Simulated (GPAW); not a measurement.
# Near-edge structure at the In K edge of CaIn (Pm-3m), part 2 of 2

What does one-electron theory with a core hole give for the In K edge of CaIn (Pm-3m)?

GPAW 26.7.0; X-ray absorption from dipole matrix elements to empty bands, plane-wave PAW LDA.

So far. Step 2 (The field without a hole): The mesh shows no gap, so the system is treated as a metal and the core electron is put at the Fermi level (neutral cell). Step 3 (Spectrum without a core hole, In atom 1): Main maxima below 27 eV (height): 8.2 eV (1.15). A K edge sees empty p states on the absorber.

## Step 5: Spectrum with XCH, In atom 1

The holes are 5.4 Å apart. In GPAW the data set carries the hole's charge, so charge=0 means a charged cell and charge=-1 a neutral one. The excited electron is kept in the cell, where it fills the lowest empty states and screens the hole. After the field has converged, empty bands are computed with the density fixed and the dipole matrix elements are summed.

xas.py reads:

```python
import numpy as np
from ase import Atoms
from ase.parallel import parprint, paropen
from gpaw import GPAW, PW, FermiDirac, Mixer, MixerDif, setup_paths
from gpaw.test import gen
setup_paths.insert(0, '.')
gen('In', name='fch1s', xcname='LDA', corehole=(1, 0, 1), write_xml=True)
from gpaw.mpi import world
world.barrier()

atoms = Atoms('In2Ca2',
    cell=[[3.84336532, 0, 3.84336532],
     [0, 3.84336532, 3.84336532],
     [-3.84336532, -3.84336532, 0]],
    scaled_positions=[[0.25, 0.25, 0.75],
     [0.75, 0.75, 0.25],
     [0, 0, 0],
     [0.5, 0.5, 0.5]],
    pbc=True)
atoms.calc = calc = GPAW(legacy_gpaw=True, mode=PW(430, force_complex_dtype=True), xc='LDA', setups={0: 'fch1s'},
    kpts={'size': (6, 6, 6), 'gamma': True}, occupations=FermiDirac(0.1),
    charge=-1, mixer=Mixer(0.1, 5, 50), maxiter=150,
    convergence={'density': 0.0001, 'eigenstates': 1e-6}, txt='scf.txt')
energy = atoms.get_potential_energy() + calc.get_reference_energy()
ef = calc.get_fermi_level()
out = dict(energy=energy, fermi=ef, forces=atoms.get_forces().tolist())
parprint(f'all-electron energy {energy:.4f} eV, Fermi level {ef:.4f} eV')
ev = np.array([[calc.get_eigenvalues(k, s) for k in range(len(calc.get_ibz_k_points()))] for s in range(calc.get_number_of_spins())])
out['homo'], out['lumo'], out['counts'] = ev[ev < ef].max(), ev[ev > ef].min(), sorted(set((ev < ef).sum((0, 2)).tolist()))
out['filled'] = (ev[:, 0] < ef).sum(1).tolist()

from ase.units import Ha
from gpaw.xas import dipole_matrix_elements
nb = int(calc.get_number_of_electrons() / 2) + 71
top, nb = nb, nb + 8 + nb // 12
nscf = calc.fixed_density(kpts={'size': (6, 6, 6), 'gamma': True}, nbands=nb,
    convergence={'bands': top, 'eigenstates': 5e-3}, maxiter=60, txt='nscf.txt')
cell = atoms.cell.array
ops = [cell.T @ U.T @ np.linalg.inv(cell.T) for U in nscf.wfs.kd.symmetry.op_scc]
E = np.arange(-6, 34, 0.1)
fwhm = np.interp(E, [4, 25], [7.91, 7.91])
Y, X, zero, highest = 0, 0, 1e9, 1e9
for spin in range(nscf.get_number_of_spins()):
    wfs = nscf.wfs
    mine = wfs.bd.get_slice()  # this rank's bands
    A = dipole_matrix_elements(wfs.setups[0])
    eps = np.zeros((wfs.kd.nibzkpts, nb))
    d = np.zeros((3, A.shape[1], wfs.kd.nibzkpts, nb), complex)
    for kpt in wfs.kpt_u:
        if kpt.s == spin and 0 in kpt.P_ani:
            eps[kpt.k, mine] = kpt.eps_n * Ha
            d[:, :, kpt.k, mine] = (kpt.weight * wfs.nspins / 2) ** 0.5 * np.inner(A, kpt.P_ani[0])
    world.sum(eps)
    world.sum(d)
    T = np.einsum('amkn,bmkn->abkn', d, d.conj()).real
    T = sum(np.einsum('ai,ijkn,bj->abkn', R, T, R) for R in ops) / len(ops)
    empty = eps > ef
    zero, highest = min(zero, eps[empty].min()), min(highest, eps[:, top - 1].min())
    lines = [(eps, T, empty)] if spin == 0 else lines + [(eps, T, empty)]
for eps, T, empty in lines:
    f = np.einsum('aakn->akn', T).reshape(3, -1)
    x = eps.ravel() - zero
    w = np.interp(x, E, fwhm) / 2.35482
    g = np.exp(-0.5 * ((E[:, None] - x) / w) ** 2) / (w * (2 * np.pi) ** 0.5)
    Y = Y + (f * empty.ravel()) @ g.T
    X = X + (f * ~empty.ravel()) @ g.T
out.update(E=E.round(2).tolist(), xas=Y.tolist(), xes=X.tolist(), zero=zero, valid=highest - zero, nk=len(eps), nb=nb)
for i in range(0, len(E), 10):
    parprint(f'{E[i]:7.2f}', *(f'{v:10.3e}' for v in Y[:, i]))
import json
with paropen('out.json', 'w') as f:
    json.dump(out, f)
```

Command:

```sh
> OMP_NUM_THREADS=1 mpirun -n 4 gpaw python xas.py
```

Numbers of over 12 decimals in the logs are rounded to 6 here.

The program printed:

```text
Input parameters:
  charge: -1
  convergence: {density: 0.0001,
                eigenstates: 1e-06}
  kpts: {gamma: True,
         size: (6, 6, 6)}
  maxiter: 150
  mixer: {backend: pulay,
          beta: 0.1,
          method: separate,
          nmaxold: 5,
          weight: 50}
  mode: {ecut: 430.0,
         force_complex_dtype: True,
         name: pw}
  occupations: {fixmagmom: False,
                name: fermi-dirac,
                width: 0.1}
  setups: {0: fch1s}

Initialize ...

[... PAW data sets ...]

Reference energy: -328600.020088  # eV

Spin-paired calculation

[... convergence settings ...]
Symmetries present (total): 24
  [... symmetry matrices ...]

216 k-points: 6 x 6 x 6 Monkhorst-Pack grid + [1/12,1/12,1/12]
16 k-points in the irreducible part of the Brillouin zone
       k-points in crystal coordinates                weights
   0:     0.00000000    0.00000000    0.00000000          1/216
   1:     0.16666667    0.16666667   -0.16666667          8/216
   2:     0.16666667    0.16666667    0.00000000          6/216
   3:     0.33333333    0.16666667   -0.16666667         12/216
   4:     0.33333333    0.33333333   -0.33333333          8/216
   5:     0.33333333    0.33333333   -0.16666667         24/216
   6:     0.33333333    0.33333333    0.00000000          6/216
   7:     0.33333333    0.33333333    0.33333333         12/216
   8:     0.50000000    0.33333333   -0.33333333         24/216
   9:     0.50000000    0.33333333   -0.16666667         24/216
          ...
  15:     0.50000000    0.50000000    0.50000000          4/216

Wave functions: Plane wave expansion
  Cutoff energy: 430.000 eV
  Number of coefficients (min, max): 2272, 2332
  Pulay-stress correction: 0.000000 eV/Ang^3 (de/decut=0.000000)
  Using FFTW library
  Wavefunction extrapolation:
    Improved wavefunction reuse through dual PAW basis

Occupation numbers: Fermi-Dirac:
  width: 0.1000  # eV

Eigensolver
   Davidson(niter=2)

Densities:
  Coarse grid: 27*27*27 grid
  Fine grid: 54*54*54 grid
  Total Charge: 0.000000

Density mixing:
  Method: separate
  Backend: pulay
  Linear mixing parameter: 0.1
  old densities: 5
  Width of damping distribution: 1.1
  Damping of long wavelength oscillations: 50

[... Hamiltonian set-up ...]
Number of atoms: 4
Number of atomic orbitals: 28
Number of bands in calculation: 28
Number of valence electrons: 47
Bands to converge: occupied

... initialized

Initializing position-dependent things.

Density initialized from atomic densities
Creating initial wave functions:
  28 bands from LCAO basis set

                   In

             Ca

       In
             Ca

Atomic positions and initial magnetic moments

Positions:
   0 In    -1.921683   -1.921683    1.921683    ( 0.0000,  0.0000,  0.0000)
   1 In     1.921683    1.921683    5.765048    ( 0.0000,  0.0000,  0.0000)
   2 Ca     0.000000    0.000000    0.000000    ( 0.0000,  0.0000,  0.0000)
   3 Ca     0.000000    0.000000    3.843365    ( 0.0000,  0.0000,  0.0000)

Unit cell:
           periodic     x           y           z      points  spacing
  1. axis:    yes    3.843365    0.000000    3.843365    27     0.1644
  2. axis:    yes    0.000000    3.843365    3.843365    27     0.1644
  3. axis:    yes   -3.843365   -3.843365    0.000000    27     0.1644

  Lengths:   5.435339   5.435339   5.435339
  Angles:  120.000000 120.000000  60.000000

Effective grid spacing dv^(1/3) = 0.1793

iter:   1   -23.193550
iter:   2   -22.987528   -0.92  -1.24
iter:   3   -22.350444   -1.29  -1.33
iter:   4   -22.296748   -1.90  -1.56
iter:   5   -22.313866   -2.29  -1.70
iter:   6   -22.307180c  -2.15  -1.99
iter:   7   -22.263416   -2.75  -2.16
iter:   8   -22.260520   -4.04  -2.60
iter:   9   -22.260500c  -4.76  -3.11
iter:  10   -22.260533c  -5.02  -3.16
iter:  11   -22.260481c  -5.74  -3.70
iter:  12   -22.260469c  -6.34c -3.85
iter:  13   -22.260439c  -5.79  -3.88
iter:  14   -22.260442c  -6.94c -4.27c

Converged after 14 iterations.

Dipole moment: (-0.284338, -0.284338, -0.284338) |e|*Ang

Energy contributions relative to reference atoms: (reference = -328600.020088)

Kinetic:        +25.600813
Potential:      -20.638079
External:        +0.000000
XC:             -26.730819
Entropy (-ST):   -0.066805
Local:           -0.458954
SIC:             +0.000000
--------------------------
Free energy:    -22.293844
Extrapolated:   -22.260442

Showing only first 2 kpts
 Kpt  Band  Eigenvalues  Occupancy
  0    21      3.95440    2.00000
  0    22      3.95440    2.00000
  0    23      8.05796    0.00000
  0    24      8.05796    0.00000

  1    21      4.08848    2.00000
  1    22      4.71493    1.99998
  1    23      6.40412    0.00918
[...]
Fermi level: 5.86621

No gap
No difference between direct/indirect transitions

Forces in eV/Ang:
  0 In    0.00000    0.00000    0.00000
  1 In    0.00000    0.00000    0.00000
  2 Ca    0.00000    0.00000   -0.00000
  3 Ca   -0.00000    0.00000    0.00000
Scalar-relativistic atomic LDA calculation for In (Indium, Z=49)
Core hole in 1s state (1s occupation: 1.0)
750 radial gridpoints.
|------------------------------------------------|
|------------------------------------------------|
[... the atom generator's iteration count ...]

Energy contributions:
-------------------------
Kinetic:    +5011.498431
XC:          -139.186330
Potential:  -9717.082001
-------------------------
Total:      -4844.769900

state      eigenvalue         ekin         rmax
-----------------------------------------------
1s^1.0 : -1041.429737  1307.814509        0.019
2s^2.0 :  -158.894443   276.621694        0.107
2p^6.0 :  -144.457712   265.266805        0.085
3s^2.0 :   -30.906173    78.936934        0.310
3p^6.0 :   -25.920716    73.967952        0.302
3d^10.0:   -17.751812    67.653522        0.251
4s^2.0 :    -5.129466    21.303129        0.750
4p^6.0 :    -3.583045    18.210022        0.788
4d^10.0:    -1.255654    12.089910        0.885
5s^2.0 :    -0.660150     2.990870        1.992
5p^1.0 :    -0.387573     1.875673        2.413
-----------------------------------------------
(units: Bohr and Hartree)

Generating PAW setup
Kinetic energy of the core from tauc = 5003.343445099523
Cutoffs:
rc(s)=2.240
rc(p)=2.350
rc(d)=2.170
rc(vbar)=2.230
rc(comp)=2.150
rc(nct)=2.350

Kinetic energy of the core states: 4882.741918
Charge: 1.0
Core electrons: 35.0
Valence electrons: 13.0
Pseudo-core charge: 0.399899
Shape function alpha=2.163
Pseudo-electron charge 6.108974
state    eigenvalue         norm
--------------------------------
5s(2) :    -0.660150     1.151852
*s    :     0.339850
5p(1) :    -0.387573     1.028477
*p    :     0.612427
4d(10):    -1.255654     0.237689
*d    :    -0.255654
--------------------------------

Diagonalizing with gridspacing h=0.050

state   all-electron     PAW
-------------------------------
5s:      -0.660150    -0.661222
5p:      -0.387573    -0.389203
4d:      -1.255654    -1.256519
*f:                   -0.025681
-------------------------------
all-electron energy -328622.2805 eV, Fermi level 5.8662 eV
[...]
31.00  1.569e-08  1.569e-08  1.569e-08
  32.00  1.489e-08  1.489e-08  1.489e-08
  33.00  1.409e-08  1.409e-08  1.409e-08
```

The job ended after 18 s (4 MPI ranks of Intel Xeon Platinum 8375C at 2.90GHz (Ice Lake), shared host; peak memory 0.26 GiB).

The In K spectrum, In atom 1, excited-electron core hole (neutral cell) (energy from the lowest empty level; intensity scaled to a mean of 1 over the first 20 eV):

```tsv
E (eV)	intensity
-2.0	0.33
-0.5	0.52
1.0	0.72
2.5	0.90
4.0	1.05
5.5	1.13
7.0	1.16
8.5	1.14
10.0	1.08
11.5	1.03
13.0	0.99
14.5	0.98
16.0	0.97
17.5	0.96
19.0	0.94
20.5	0.93
22.0	0.94
23.5	0.96
25.0	0.99
26.5	1.00
28.0	0.99
29.5	0.95
```

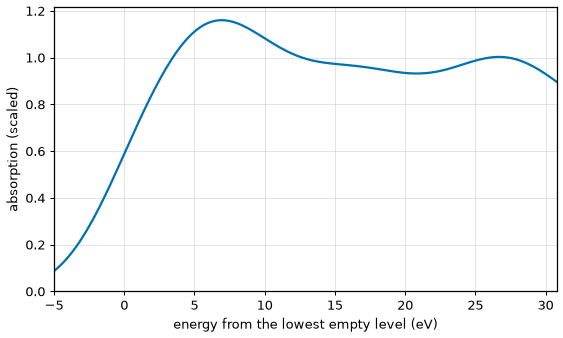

The In K edge, In atom 1, excited-electron core hole (neutral cell): main maxima at 7.0 and 26.6 eV.

Main maxima below 27 eV (height): 7.0 eV (1.16) and 26.6 eV (1.00). 

## Step 6: Cell without a hole, the energy reference

The cell changes for the next run, so it gets a reference energy of its own.

scf.py reads:

```python
import numpy as np
from ase import Atoms
from ase.parallel import parprint, paropen
from gpaw import GPAW, PW, FermiDirac, Mixer, MixerDif, setup_paths
from gpaw.test import gen
setup_paths.insert(0, '.')
gen('In', name='nch1s', xcname='LDA', corehole=(1, 0, 0), write_xml=True)
from gpaw.mpi import world
world.barrier()

atoms = Atoms('InCa',
    cell=[[3.84336532, 0, 0],
     [0, 3.84336532, 0],
     [0, 0, 3.84336532]],
    scaled_positions=[[0.5, 0.5, 0.5],
     [0, 0, 0]],
    pbc=True)
atoms.calc = calc = GPAW(legacy_gpaw=True, mode=PW(430, force_complex_dtype=True), xc='LDA', setups={0: 'nch1s'},
    kpts={'size': (6, 6, 6), 'gamma': True}, occupations=FermiDirac(0.1),
    charge=0, mixer=Mixer(0.1, 5, 50), maxiter=150,
    convergence={'density': 0.0001, 'eigenstates': 1e-6}, txt='scf.txt')
energy = atoms.get_potential_energy() + calc.get_reference_energy()
ef = calc.get_fermi_level()
out = dict(energy=energy, fermi=ef, forces=atoms.get_forces().tolist())
parprint(f'all-electron energy {energy:.4f} eV, Fermi level {ef:.4f} eV')
ev = np.array([[calc.get_eigenvalues(k, s) for k in range(len(calc.get_ibz_k_points()))] for s in range(calc.get_number_of_spins())])
out['homo'], out['lumo'], out['counts'] = ev[ev < ef].max(), ev[ev > ef].min(), sorted(set((ev < ef).sum((0, 2)).tolist()))
out['filled'] = (ev[:, 0] < ef).sum(1).tolist()
import json
with paropen('out.json', 'w') as f:
    json.dump(out, f)
```

Command:

```sh
> OMP_NUM_THREADS=1 mpirun -n 4 gpaw python scf.py
```

The program printed:

```text
Input parameters:
  convergence: {density: 0.0001,
                eigenstates: 1e-06}
  kpts: {gamma: True,
         size: (6, 6, 6)}
  maxiter: 150
  mixer: {backend: pulay,
          beta: 0.1,
          method: separate,
          nmaxold: 5,
          weight: 50}
  mode: {ecut: 430.0,
         force_complex_dtype: True,
         name: pw}
  occupations: {fixmagmom: False,
                name: fermi-dirac,
[...]
*s    :     0.688594
5p(1) :    -0.099218     1.008179
*p    :     0.900782
4d(10):    -0.688051     0.308169
*d    :     0.311949
--------------------------------

Diagonalizing with gridspacing h=0.050

state   all-electron     PAW
-------------------------------
5s:      -0.311406    -0.312130
5p:      -0.099218    -0.099945
4d:      -0.688051    -0.689005
*f:                    0.063553
-------------------------------
all-electron energy -178307.4641 eV, Fermi level 5.7471 eV
[key lines of the parts left out:]
Converged after 12 iterations.
Dipole moment: (0.000000, 0.000000, 0.000000) |e|*Ang
Free energy:     -6.781426
Fermi level: 5.74707
```

It took 5.1 s on 4 MPI ranks; peak memory 0.17 GiB; 19 s of CPU time.

## Step 7: Spectrum with XCH, In atom 1

A smaller cell brings the holes closer; here they are 3.8 Å apart.

Changed against the first core-hole run: supercell atoms from 4 to 2.

xas.py, as its differences from that of step 5:

```diff
@@ -10,10 +10,8 @@
 
-atoms = Atoms('In2Ca2',
-    cell=[[3.84336532, 0, 3.84336532],
-     [0, 3.84336532, 3.84336532],
-     [-3.84336532, -3.84336532, 0]],
-    scaled_positions=[[0.25, 0.25, 0.75],
-     [0.75, 0.75, 0.25],
-     [0, 0, 0],
-     [0.5, 0.5, 0.5]],
+atoms = Atoms('InCa',
+    cell=[[3.84336532, 0, 0],
+     [0, 3.84336532, 0],
+     [0, 0, 3.84336532]],
+    scaled_positions=[[0.5, 0.5, 0.5],
+     [0, 0, 0]],
     pbc=True)
@@ -33,6 +31,7 @@
 from gpaw.xas import dipole_matrix_elements
-nb = int(calc.get_number_of_electrons() / 2) + 71
-top, nb = nb, nb + 8 + nb // 12
-nscf = calc.fixed_density(kpts={'size': (6, 6, 6), 'gamma': True}, nbands=nb,
-    convergence={'bands': top, 'eigenstates': 5e-3}, maxiter=60, txt='nscf.txt')
+nb = int(calc.get_number_of_electrons() / 2) + 37
+top = nb
+nscf = calc.fixed_density(kpts={'size': (7, 7, 7), 'gamma': True},
+    convergence={'eigenstates': 1.0}, txt='nscf.txt')
+nscf.diagonalize_full_hamiltonian(nbands=nb)
 cell = atoms.cell.array
```

Command:

```sh
> OMP_NUM_THREADS=1 mpirun -n 4 gpaw python xas.py
```

The program printed:

```text
Input parameters:
  charge: -1
  convergence: {density: 0.0001,
                eigenstates: 1e-06}
  kpts: {gamma: True,
         size: (6, 6, 6)}
  maxiter: 150
  mixer: {backend: pulay,
          beta: 0.1,
          method: separate,
          nmaxold: 5,
          weight: 50}
  mode: {ecut: 430.0,
         force_complex_dtype: True,
         name: pw}
  occupations: {fixmagmom: False,
[...]
*d    :    -0.255654
--------------------------------

Diagonalizing with gridspacing h=0.050

state   all-electron     PAW
-------------------------------
5s:      -0.660150    -0.661222
5p:      -0.387573    -0.389203
4d:      -1.255654    -1.256519
*f:                   -0.025681
-------------------------------
all-electron energy -150314.7246 eV, Fermi level 5.8845 eV
[...]
32.00  1.160e-08  1.160e-08  1.160e-08
  33.00  9.506e-09  9.506e-09  9.506e-09
[key lines of the parts left out:]
Converged after 15 iterations.
Dipole moment: (0.000000, -0.000000, 0.000000) |e|*Ang
Free energy:    -15.427189
Fermi level: 5.88445
```

It took 18 s on 4 MPI ranks; peak memory 0.33 GiB.

These settings depart from the first run's and aren't meant as converged.

Against the first run the r.m.s. difference is 2 %. The highest intensity below 24 eV goes from 7.0 eV (1.16) to 7.6 eV (1.15).

```tsv
E (eV)	first run	this run
-2.0	0.33	0.37
-0.5	0.52	0.55
1.0	0.72	0.74
2.5	0.90	0.90
4.0	1.05	1.02
5.5	1.13	1.11
7.0	1.16	1.15
8.5	1.14	1.15
10.0	1.08	1.11
11.5	1.03	1.06
13.0	0.99	1.02
14.5	0.98	0.99
16.0	0.97	0.96
17.5	0.96	0.94
19.0	0.94	0.91
20.5	0.93	0.90
22.0	0.94	0.92
23.5	0.96	0.95
25.0	0.99	0.99
26.5	1.00	1.01
28.0	0.99	0.99
29.5	0.95	0.91
```

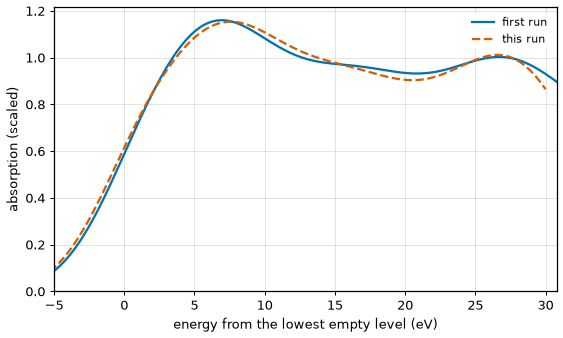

This run beside the first core-hole run.

## Step 8: With and without the hole

Both curves are counted from their own zero, so only the shift of weight within the empty states shows.

```tsv
E (eV)	no hole	XCH
-2.0	0.30	0.33
-1.0	0.41	0.46
0.0	0.53	0.59
1.0	0.65	0.72
2.0	0.76	0.85
3.0	0.87	0.96
4.0	0.96	1.05
5.0	1.04	1.11
6.0	1.10	1.15
7.0	1.14	1.16
8.0	1.15	1.15
9.0	1.14	1.12
10.0	1.12	1.08
11.0	1.09	1.05
12.0	1.06	1.02
13.0	1.04	0.99
14.0	1.02	0.98
15.0	1.02	0.97
16.0	1.01	0.97
17.0	1.01	0.96
18.0	1.00	0.95
19.0	0.99	0.94
20.0	0.98	0.93
21.0	0.97	0.93
22.0	0.96	0.94
23.0	0.96	0.95
24.0	0.98	0.97
25.0	0.99	0.99
26.0	1.01	1.00
27.0	1.02	1.00
28.0	1.02	0.99
29.0	0.99	0.97
30.0	0.93	0.93
```

With each curve scaled to its own mean, the area from −2 to 6 eV with the hole is 6.5 against 5.9, and the centre of weight from −1 to 20 eV moves by -0.3 eV (first and strongest maxima below 20 eV: 8.2 eV (1.15) without the hole, 7.0 eV (1.16) with it), a small effect on these measures.

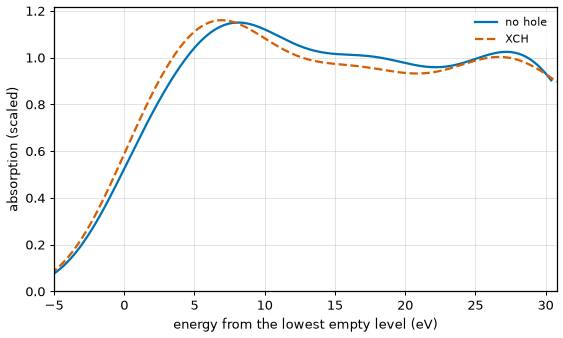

The In K edge with and without the core hole, each from its own zero; the highest intensity below 24 eV lies at 7.0 eV with the hole.

## Step 9: Outcome

| Item | Value |
| --- | --- |
| absorber and edge | In K, atom 1 of the ground-state input (counted from 1) |
| surroundings | 8 Ca at 3.33 Å and 6 In at 3.84 Å (cube and octahedron, as in bcc, site symmetry m-3m) |
| highest intensity below 24 eV | 7.0 eV above the zero, height 1.16 |

**Reading.** The In K edge of atom 1, with 8 Ca at 3.33 Å and 6 In at 3.84 Å (cube and octahedron, as in bcc, site symmetry m-3m), has its highest intensity of the first 24 eV at 7.0 eV above the zero, 1.2 times the mean level of the first 20 eV (Gaussian full width 7.91 eV). With each curve scaled to its own mean, the area from −2 to 6 eV with the hole is 6.5 against 5.9, and the centre of weight from −1 to 20 eV moves by -0.3 eV (first and strongest maxima below 20 eV: 8.2 eV (1.15) without the hole, 7.0 eV (1.16) with it), a small effect on these measures. A cell with holes 3.8 Å apart changes the curve by 2 % r.m.s. (2 % after the best shift). The script folds with a Gaussian, whereas the core hole's own line is a Lorentzian, so the onset is too steep and the first peak too high. The holes are only 5.4 Å apart, so the shape is probably not converged with cell size; no larger cell was run here. Lifetime broadening is put in by hand, and intensities beyond about 20 eV depend on it and on the partial waves. The structure is a computed Materials Project entry and may be a hypothetical form.

[Banner, clock and machine lines of the logs are left out without a mark of their own.]

[Logs are printed without paths, hosts, clocks, repeated set-up lines and the standing remarks that a program may print on its own settings, such as how far it seeks lower states.]

[Hosts, paths, dates, database ids (printed as entryN), source tags and the programs' standing remarks are cut or masked in the printed files.]

[Lists of maxima count a maximum above −3 eV only where it reaches 4 % of the highest in the window and stands out from its surroundings by 2 % of it (1.5 % where it reaches 55 %); shoulders and weaker maxima are passed over, and of the rest the first, up to two pre-edge ones and the few strongest are named.]
